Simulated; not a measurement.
Single-point calculation of FeSb

System: FeSb (P6₃/mmc, 8 atoms in the cell).
Method: DFT PBE, scalar-relativistic, plane waves, PAW, spin-polarised.

The structure derives from an entry of the Crystallography Open Database. It belongs to a series of runs on one base structure; here: antiferromagnetic, doubled cell, propagation vector (0, 1/2, 0). Figures and captions count atoms from 1; the log counts them from 0 in places.

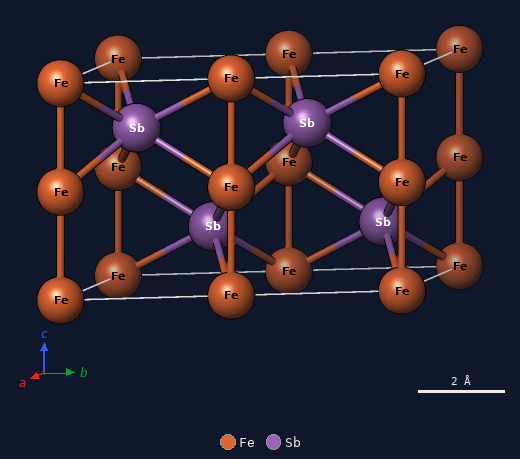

Fig. 1: The structure (ball-and-stick view of the cell of the calculation, seen slightly off an axis).

### Summary

```csv
quantity,value
outcome,converged
space group (tolerance 0.01 Å),P6₃/mmc (194)
electrons treated,124
free energy,−43859.7623 eV
Fermi energy,14.324 eV
gap on the k-point mesh,none (metallic)
net moment of the cell,0.00 μB
integrated absolute moment,8.03 μB
pressure,−3.01 GPa
largest force (length of the vector),0.002 eV/Å
hardware,"1 thread of Arm Neoverse V2, 24 GiB of memory available, shared host"
wall time,2.9 min
peak memory,1.7 GiB
```

### Input
```yaml
crystal:
  lattice:
    - [4.0599986406, 0.0, 0.0]
    - [-4.0599986406, 7.0321239242, 0.0]
    - [0.0, 0.0, 5.13]
  atoms:
    - { symbol: Fe, position: [0.0, 0.0, 0.0], spin: 4.0 }
    - { symbol: Fe, position: [0.0, 0.0, 0.5], spin: 4.0 }
    - { symbol: Sb, position: [0.3333333333, 0.3333333333, 0.25] }
    - { symbol: Sb, position: [0.6666666667, 0.1666666667, 0.75] }
    - { symbol: Fe, position: [0.0, 0.5, 0.0], spin: -4.0 }
    - { symbol: Fe, position: [0.0, 0.5, 0.5], spin: -4.0 }
    - { symbol: Sb, position: [0.3333333333, 0.8333333333, 0.25] }
    - { symbol: Sb, position: [0.6666666667, 0.6666666667, 0.75] }
basis:
  ecutwfc: 420
kpoints:
  mp_grid: { grid: [12, 6, 8] }
hamiltonian:
  xc: pbe
scf:
  occupations: { method: gaussian, width: 0.1 }
  lower_state_search: "off"
output:
  forces: true
  stress: true
  eigenvalues: true
  populations: true
  write_density: true
  write_potential: true
  elf: true
  volumetric_format: npy
magnetization:
  spin_polarized: true
```

Launched with:
```bash
dft run input.yaml --threads 1 --pin off --max-ram 2560MiB --backend cpu --events-out ev --progress --plain --runs-dir out
```

### Log
```
Engine: dft, aarch64-unknown-linux-gnu
Pseudopotentials: kind: paw
Pseudopotential: Fe, paw, valence charge 16, recommended cutoff 420 eV (normal), Fe.paw
Pseudopotential: Sb, paw, valence charge 15, recommended cutoff 420 eV (normal), Sb.paw
Functional definition: PBE
  parameter kappa = 0.804
  parameter beta = 0.06672455060314922
  exchange = pbe_x(kappa = kappa, mu = beta*pi^2/3)
  correlation = pbe_c(beta = beta)
Crystal: 8 atoms, lattice volume = 146.464 Å³
Basis set: ecut = 420 eV, 2855 PW (Γ), exchange–correlation on 60×120×72 points (8 copies of the dense FFT grid, shifted against one another)
Bands: 84, of which v1, the nominal top of the filled ones, is band 62 counted from 1 (61 counted from 0)
Symmetry: 8 space group operations
Space group: Pmma (ITA 51), of the structure as read, at distance tolerance 5.3e-5 Å
Magnetic group: BNS 51.301 (UNI 399), of the structure as read, at distance tolerance 5.3e-5 Å
k-points: 125 of 576
Non-local potential: Fe, projectors of the file, l = 0: 3, l = 1: 2, l = 2: 3, l = 3: 1
Non-local potential: Sb, projectors of the file, l = 0: 2, l = 1: 2, l = 2: 2, l = 3: 2
PAW form: soft (Blöchl's): semilocal exchange-correlation on the pseudo side does not see the compensation charge
PAW one-centre angular grid: Fe, 590 points (default); XC on 64 Gauss nodes
PAW one-centre angular grid: Sb, 590 points (default); XC on 64 Gauss nodes
Initial density: superposition of atomic densities (chi_scale 0.1, normalization cell)
Starting moments: Σ|m| = 16 μB on 4 of 8 sites
Starting magnetic order: antiferromagnet; a translation exchanges its spin sublattices: spin-degenerate at every k-point
Initial wavefunctions: pseudopotential atomic-orbital guess
Functional: x = pbe(κ = 0.804, μ = 0.2195149727645171), c = pbe(β = 0.06672455060314922)
SCF iter   1: F=—  HF=-43860.549380 eV  |F-HF|=—  |Δ(HF+E_count)|=         —  Δρ=1.03e-1 (↑1.03e-1 ↓1.03e-1)  dr2=1.95e1  dr2_m=1.14e1  M=0.000 μB ∫|m|=9.604 μB  β_m=0.30  ethr=3.10e-3  ⟨swp⟩=5.1  Hψ=38125  notcnv=0  defer=459
preconditioner: auto → Kerker (q_TF=auto, 2.654 Å⁻¹)  [metal: Δε(μ)=0.005 eV  Ē_g=19.018 eV  σ=0.100 eV  W_gap=0.03  n_scr=42 (ndim 8)  ℏωp=29.4 eV  f_vac=0.000  D(μ)=7.29/eV (n_scr^D=60)]
spin=Collinear: Kerker preconditioning applied to the charge; magnetization (m = ρ↑ − ρ↓) channel mixes plain (no charge-response kernel on spin).
SCF iter   2: F=—  HF=-43858.565257 eV  |F-HF|=—  |Δ(HF+E_count)|=    1.98e0  Δρ=7.66e-2 (↑7.66e-2 ↓7.66e-2)  dr2=2.13e0  dr2_m=7.15e0  M=0.000 μB ∫|m|=11.140 μB  β_m=0.30  ethr=3.10e-3  ⟨swp⟩=3.0  Hψ=17248  notcnv=0  defer=1740
Mixer restart at iter 2: flushing history
spin-set hold released at iteration 2 (the charge has settled, or the pull on large starting moments outlasts its swing): the magnetisation degrees of freedom join the quasi-Newton model from the next iteration; the mixer history was flushed
SCF iter   3: F=—  HF=-43858.998680 eV  |F-HF|=—  |Δ(HF+E_count)|=   4.33e-1  Δρ=6.26e-2 (↑6.26e-2 ↓6.26e-2)  dr2=1.85e0  dr2_m=5.05e0  M=0.000 μB ∫|m|=10.464 μB  β_m=0.65  ethr=1.72e-3  ⟨swp⟩=2.1  Hψ=13293  notcnv=0  defer=1697
SCF iter   4: F=—  HF=-43860.229167 eV  |F-HF|=—  |Δ(HF+E_count)|=    1.23e0  Δρ=4.02e-2 (↑4.02e-2 ↓4.02e-2)  dr2=4.31e0  dr2_m=6.55e-1  M=0.000 μB ∫|m|=9.900 μB  β_m=0.68  ethr=1.49e-3  ⟨swp⟩=3.1  Hψ=14449  notcnv=0  defer=1687
SCF iter   5: F=—  HF=-43859.748234 eV  |F-HF|=—  |Δ(HF+E_count)|=   4.81e-1  Δρ=4.92e-3 (↑4.92e-3 ↓4.92e-3)  dr2=3.36e-2  dr2_m=2.18e-2  M=0.000 μB ∫|m|=8.427 μB  β_m=0.84  ethr=1.49e-3  ⟨swp⟩=2.7  Hψ=19990  notcnv=0  defer=1672
SCF iter   6: F=—  HF=-43859.760092 eV  |F-HF|=—  |Δ(HF+E_count)|=   1.19e-2  Δρ=1.11e-3 (↑1.11e-3 ↓1.11e-3)  dr2=3.72e-3  dr2_m=6.96e-4  M=0.000 μB ∫|m|=8.107 μB  β_m=0.92  ethr=2.71e-5  ⟨swp⟩=2.0  Hψ=17917  notcnv=0  defer=1667
SCF iter   7: F=—  HF=-43859.762318 eV  |F-HF|=—  |Δ(HF+E_count)|=   2.23e-3  Δρ=7.40e-4 (↑7.40e-4 ↓7.40e-4)  dr2=2.77e-3  dr2_m=8.41e-5  M=0.000 μB ∫|m|=8.025 μB  β_m=0.96  ethr=3.00e-6  ⟨swp⟩=2.0  Hψ=14410  notcnv=0  defer=1667
SCF iter   8: F=—  HF=-43859.762293 eV  |F-HF|=—  |Δ(HF+E_count)|=   2.46e-5  Δρ=1.91e-4 (↑1.91e-4 ↓1.91e-4)  dr2=1.77e-4  dr2_m=2.33e-6  M=0.000 μB ∫|m|=8.018 μB  β_m=0.90  ethr=2.24e-6  ⟨swp⟩=2.0  Hψ=10524  notcnv=0  defer=1667
SCF iter   9: F=—  HF=-43859.762317 eV  |F-HF|=—  |Δ(HF+E_count)|=   2.36e-5  Δρ=1.54e-4 (↑1.54e-4 ↓1.54e-4)  dr2=1.22e-4  dr2_m=1.69e-7  M=0.000 μB ∫|m|=8.015 μB  β_m=0.95  ethr=1.43e-7  ⟨swp⟩=2.0  Hψ=16136  notcnv=0  defer=1667
SCF iter  10: F=—  HF=-43859.762319 eV  |F-HF|=—  |Δ(HF+E_count)|=   2.43e-6  Δρ=4.76e-5 (↑4.76e-5 ↓4.76e-5)  dr2=9.44e-6  dr2_m=1.46e-7  M=0.000 μB ∫|m|=8.012 μB  β_m=0.79  ethr=9.81e-8  ⟨swp⟩=1.8  Hψ=9690  notcnv=0  defer=1667
SCF iter  11: F=—  HF=-43859.762311 eV  |F-HF|=—  |Δ(HF+E_count)|=   7.88e-6  Δρ=1.47e-5 (↑1.47e-5 ↓1.47e-5)  dr2=8.83e-7  dr2_m=1.53e-7  M=0.000 μB ∫|m|=8.010 μB  β_m=0.89  ethr=7.61e-9  ⟨swp⟩=2.0  Hψ=12744  notcnv=0  defer=1667
SCF iter  12: F=—  HF=-43859.762312 eV  |F-HF|=—  |Δ(HF+E_count)|=   1.96e-7  Δρ=9.18e-6 (↑9.18e-6 ↓9.18e-6)  dr2=1.94e-7  dr2_m=6.85e-8  M=0.000 μB ∫|m|=8.011 μB  β_m=0.88  ethr=7.12e-10  ⟨swp⟩=2.0  Hψ=11403  notcnv=0  defer=1667
SCF iter  13: F=-43859.762312 eV  HF=-43859.762312 eV  |F-HF|=4.46e-9  |Δ(HF+E_count)|=   4.06e-8  Δρ=2.65e-6 (↑2.65e-6 ↓2.65e-6)  dr2=1.53e-8  dr2_m=5.65e-9  M=0.000 μB ∫|m|=8.012 μB  ethr=8.06e-11  ⟨swp⟩=15.3  Hψ=76697  notcnv=0
SCF 1 converged in 13 iterations: F = -43859.762312 eV  dr2 = 1.53e-8
  greatest PAW one-centre occupation: 1.002 electrons in one spin orbital (limit 2), on the Fe atom at site 4 (counted from 0), in its partial waves of l = 1
```

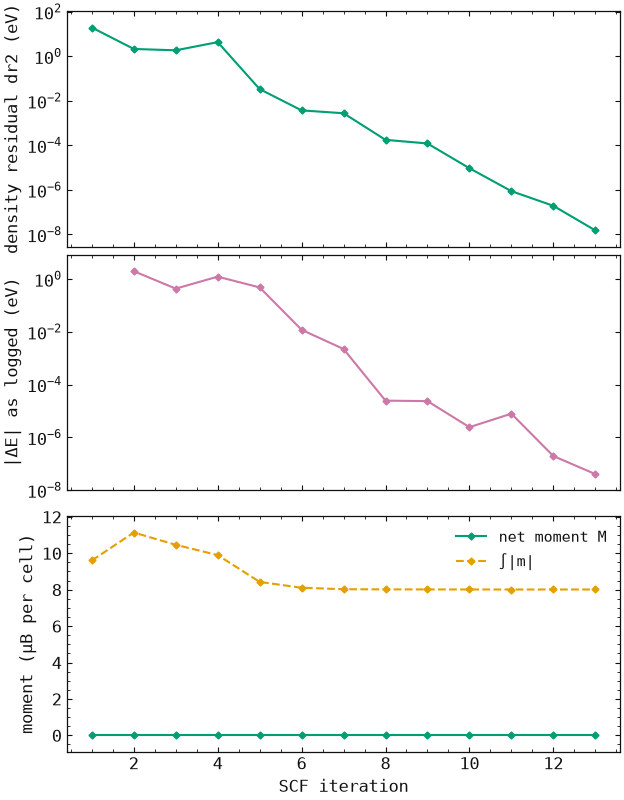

Fig. 2: Convergence of the self-consistent field: density residual dr2, size of the energy change and magnetic moment against the SCF iteration. The residual comes down, with one marked jump up, by a factor of about 2.5, at step 4. The net moment stays at 0.0 μB per cell.

```
SCF converged after 13 iterations
Magnetization: 0.0000 μB (62.0000 up, 62.0000 down)
Absolute magnetization: 8.0251 μB (∫|ρ↑−ρ↓|, with the PAW one-centre terms)
Spin contamination: 3.2240 ħ² per cell (⟨S²⟩ above its minimum at these occupations)
Per-site moments (μB) at R_I (Å): [(1.8289533343664777, 1.0580625), (1.8289533343664774, 1.0580625), (0.01884816432657566, 1.1021808493686023), (-0.018848164326575705, 1.1021808493686023), (-1.8289533343664777, 1.0580625), (-1.8289533343664774, 1.0580625), (-0.0188481643265756, 1.1021808493686023), (0.018848164326575705, 1.1021808493686023)]
Free energy (F): -43859.762312 eV
Harris-Foulkes:  -43859.762312 eV  (|F-HF|=4.46e-9)
Internal energy: -43859.722187 eV  (E = F + TS)
E sigma→0 (E₀):  -43859.742250 eV
Entropy (-TS):   -0.040124 eV (-5.016 meV/atom)
Fermi energy:    14.324263 eV
--- Per-component energies (eV) ---
  E_band       = -1526.829694
  E_kinetic    = 2239.505152
  E_local      = -15952.795859  (includes V_loc(G=0)·N_el)
  E_nonlocal   = 2338.175668
  E_hartree    = 7020.453387
  E_xc         = -1025.164438
  E_vxc        = -992.668074  (∫ρ·V_xc dr)
  E_paw        = -23781.936874  (= ΣΔE_a)
  E_vpaw       = -3199.948800  (= ΣTr[D̂ρ^β])
  E_aug_tail   = 0.003382  (compensation charges beyond the density's cutoff)
  E_ewald      = -14697.962605
  E_smearing   = -0.040124  (= −TS)
  E_closure    = 0.000000  (closes the sum)
  Σ components = -43859.762312   (vs F -43859.762312, Δ=0.00e0)
--- Forces (eV/Å), atoms counted from 1 ---
  atom   1  Fe    -0.00000000     0.00000000    -0.00000000
  atom   2  Fe    -0.00000000     0.00000000     0.00000000
  atom   3  Sb     0.00000000    -0.00237744     0.00000000
  atom   4  Sb     0.00000000     0.00237744     0.00000000
  atom   5  Fe    -0.00000000     0.00000000     0.00000000
  atom   6  Fe    -0.00000000     0.00000000    -0.00000000
  atom   7  Sb     0.00000000    -0.00237744     0.00000000
  atom   8  Sb     0.00000000     0.00237744     0.00000000
  max |Σ_I F_I| component: 4.34e-19 eV/Å
--- Stress (GPa, compression-positive) ---
       -2.313352       0.000000       0.000000
        0.000000      -3.127092       0.000000
        0.000000       0.000000      -3.596198
  P = ⅓ Tr σ = -3.0122 GPa (-30.122 kbar)
--- Band table (eV; the first three rows and the last of 250) ---
  k-point 0 ↑: bands = ["-73.4167", "-73.3964", "-71.3513", "-71.3296", "-39.7320", "-39.5467", "-39.4264", "-39.4120", "-39.4069", "-39.3928", "-37.5838", "-37.4729", "-37.4688", "-37.4520", "-37.4483", "-37.3786", "-14.7026", "-14.6984", "-14.6982", "-14.6927", "-14.6828", "-14.6814", "-14.6685", "-14.6655", "-14.6579", "-14.6453", "-14.6445", "-14.6405", "-14.6319", "-14.6310", "-14.6308", "-14.6296", "-14.6295", "-14.6233", "-14.6188", "-14.6158", "1.9688", "4.1881", "4.8858", "6.2768", "8.7520", "8.8334", "10.5450", "10.7542", "11.2052", "11.2289", "11.3713", "11.5596", "11.6180", "11.7084", "11.7699", "12.3433", "12.5054", "12.6191", "12.9815", "13.0828", "13.1172", "13.3204", "13.5327", "13.8844", "14.1907", "14.9023", "14.9027", "14.9047", "15.2367", "15.2660", "15.5778", "16.8353", "17.2812", "17.4730", "17.5227", "18.1198", "18.4923", "18.8100", "19.8089", "19.9728", "20.0045", "20.6870", "20.6879", "20.9570", "22.6673", "22.6770", "23.3243", "24.4035"]
  k-point 1 ↑: bands = ["-73.4160", "-73.3971", "-71.3505", "-71.3304", "-39.7250", "-39.5538", "-39.4256", "-39.4113", "-39.4076", "-39.3935", "-37.5761", "-37.4721", "-37.4680", "-37.4528", "-37.4491", "-37.3864", "-14.7006", "-14.6971", "-14.6970", "-14.6929", "-14.6821", "-14.6815", "-14.6667", "-14.6663", "-14.6585", "-14.6495", "-14.6490", "-14.6439", "-14.6310", "-14.6303", "-14.6288", "-14.6284", "-14.6278", "-14.6222", "-14.6196", "-14.6159", "2.0563", "4.2392", "4.9073", "5.8020", "8.7054", "9.3094", "10.5949", "10.6567", "10.7911", "11.2007", "11.2661", "11.6015", "11.7197", "11.8211", "12.1238", "12.3685", "12.5544", "12.6412", "12.9609", "13.0153", "13.0858", "13.3877", "13.5625", "13.7819", "14.0637", "14.8614", "14.9111", "15.0383", "15.4195", "15.4970", "15.5022", "16.9233", "17.4159", "17.5193", "17.5566", "17.6562", "18.0536", "18.6026", "19.1510", "20.1453", "20.5592", "20.5597", "20.9436", "21.8317", "22.2282", "22.2358", "23.0540", "24.7727"]
  k-point 2 ↑: bands = ["-73.4138", "-73.3994", "-71.3482", "-71.3328", "-39.7050", "-39.5740", "-39.4235", "-39.4097", "-39.4092", "-39.3956", "-37.5542", "-37.4699", "-37.4656", "-37.4551", "-37.4517", "-37.4085", "-14.6949", "-14.6939", "-14.6932", "-14.6921", "-14.6824", "-14.6802", "-14.6686", "-14.6628", "-14.6609", "-14.6577", "-14.6561", "-14.6519", "-14.6304", "-14.6294", "-14.6270", "-14.6251", "-14.6246", "-14.6214", "-14.6200", "-14.6160", "2.3178", "4.3831", "4.9356", "4.9439", "8.4560", "9.7756", "10.3971", "10.7378", "10.9224", "11.3469", "11.3756", "11.5375", "11.9493", "11.9940", "12.1510", "12.3604", "12.4406", "12.7923", "12.9245", "12.9359", "12.9832", "13.5847", "13.5988", "13.6477", "13.9579", "14.7175", "14.8843", "15.1722", "15.4181", "15.9220", "16.0040", "16.6835", "16.8474", "17.3075", "17.4838", "17.5129", "18.1557", "18.5760", "18.9605", "20.3268", "20.3277", "20.3851", "21.4478", "21.4499", "22.4106", "22.5155", "23.0285", "23.8112"]
  k-point 124 ↓: bands = ["-73.4065", "-73.4065", "-71.3404", "-71.3404", "-39.6397", "-39.6397", "-39.4166", "-39.4166", "-39.4031", "-39.4031", "-37.4831", "-37.4831", "-37.4632", "-37.4632", "-37.4570", "-37.4570", "-14.6903", "-14.6903", "-14.6868", "-14.6868", "-14.6770", "-14.6770", "-14.6726", "-14.6726", "-14.6569", "-14.6569", "-14.6553", "-14.6553", "-14.6284", "-14.6284", "-14.6245", "-14.6245", "-14.6242", "-14.6242", "-14.6175", "-14.6175", "4.7357", "4.7357", "4.7502", "4.7502", "9.0997", "9.0997", "9.1189", "9.1189", "10.5254", "10.5254", "10.5504", "10.5504", "11.9885", "11.9885", "12.2755", "12.2755", "12.5165", "12.5165", "12.6476", "12.6476", "12.8235", "12.8235", "13.7368", "13.7368", "14.1001", "14.1001", "14.3404", "14.3404", "14.7305", "14.7305", "14.7984", "14.7984", "18.3551", "18.3551", "18.3723", "18.3723", "20.8080", "20.8080", "21.0529", "21.0529", "22.0421", "22.0421", "22.1185", "22.1185", "23.0574", "23.0574", "23.2070", "23.2070"]
--- Löwdin populations: 8 sites ---
  site symbol       q [e]    m [muB]
     0     Fe     15.7107     1.8734
     1     Fe     15.7107     1.8734
     2     Sb     15.0732     0.0393
     3     Sb     15.0732    -0.0393
     4     Fe     15.7107    -1.8734
     5     Fe     15.7107    -1.8734
     6     Sb     15.0732    -0.0393
     7     Sb     15.0732     0.0393
  spilling = 0.006972 (of n_electrons = 124.000000)
```

### File populations.tsv
```
# site	symbol	l	j	q_up	q_dn
# orbitals = lowdin
# n_electrons = 124.000000
# spilling = 0.006972
0	Fe	0_3S	-	0.992079	0.992439
0	Fe	0_4S	-	0.334058	0.316624
0	Fe	1_3P	-	2.997992	2.997846
0	Fe	2_3D	-	4.467911	2.611755
1	Fe	0_3S	-	0.992079	0.992439
1	Fe	0_4S	-	0.334058	0.316624
1	Fe	1_3P	-	2.997992	2.997846
1	Fe	2_3D	-	4.467911	2.611755
2	Sb	0_5S	-	0.835547	0.843254
2	Sb	1_5P	-	1.722368	1.675190
2	Sb	2_4D	-	4.998303	4.998515
3	Sb	0_5S	-	0.843254	0.835547
3	Sb	1_5P	-	1.675190	1.722368
3	Sb	2_4D	-	4.998515	4.998303
4	Fe	0_3S	-	0.992439	0.992079
4	Fe	0_4S	-	0.316624	0.334058
4	Fe	1_3P	-	2.997846	2.997992
4	Fe	2_3D	-	2.611755	4.467911
5	Fe	0_3S	-	0.992439	0.992079
5	Fe	0_4S	-	0.316624	0.334058
5	Fe	1_3P	-	2.997846	2.997992
5	Fe	2_3D	-	2.611755	4.467911
6	Sb	0_5S	-	0.843254	0.835547
6	Sb	1_5P	-	1.675190	1.722368
6	Sb	2_4D	-	4.998515	4.998303
7	Sb	0_5S	-	0.835547	0.843254
7	Sb	1_5P	-	1.722368	1.675190
7	Sb	2_4D	-	4.998303	4.998515
```

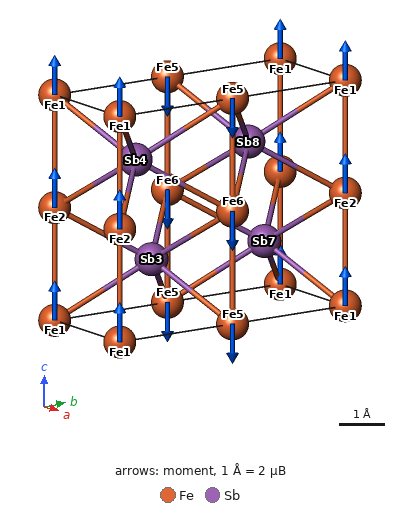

Fig. 3: Magnetic moments of the sites as blue arrows (ball-and-stick view of the cell of the calculation, seen slightly off an axis; atoms are numbered from 1 in the order of the input); small moments hardly show. The run is collinear, so the axis drawn is arbitrary. Site moments: Fe1 (1.83 μB); Fe5 (−1.83 μB); Fe2 (1.83 μB); Fe6 (−1.83 μB). They are counted near the atoms and needn't add up to the moment of the cell.

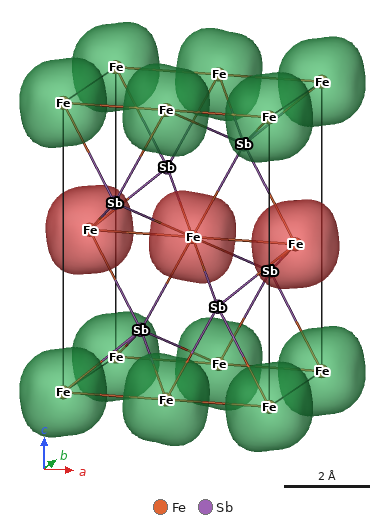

Fig. 4: Isosurfaces of the spin density (up minus down) at +0.03 (green) and −0.03 e/Å³ (red), seen slightly off an axis. Sticks mark near contacts. The outline is the cell set on symmetry axes of the magnetic structure. The cell of the calculation (8 atoms) carries 0.0 μB net. Core electrons are frozen (PAW), so the fields are smoothed inside the atomic spheres.

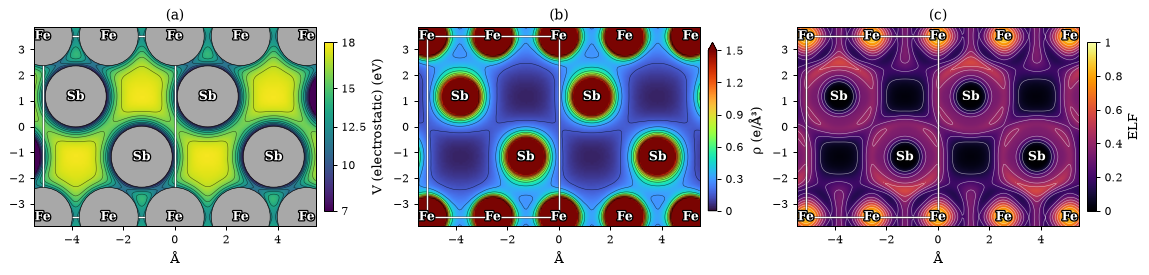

Fig. 5: (a) electrostatic potential energy of an electron; (b) valence pseudo-density; (c) ELF on the (010) plane of the conventional cell of the magnetic structure. Grey discs, where drawn, cover atomic cores. The section cuts through Fe and Sb sites. Fe–Fe (2.56 Å): the density is about 0.32 e/Å³ at the midpoint; the ELF is about 0.30 at the midpoint (no shared electron pair). Fe–Sb (2.67 Å): the density is about 0.36 e/Å³ at the midpoint; the ELF is about 0.50 at the midpoint, which marks metallic bonding. Away from the nuclei the density in this plane falls to 0.04 e/Å³ at its lowest. The strong features right at Fe lie inside the PAW spheres (semicore, d or f shells) and say nothing about bonding. Outside the cores the potential energy rises away from the atoms and is highest about 2.3 Å from the nearest atoms; outside the discs it spans about 10 eV, and its zero is arbitrary.
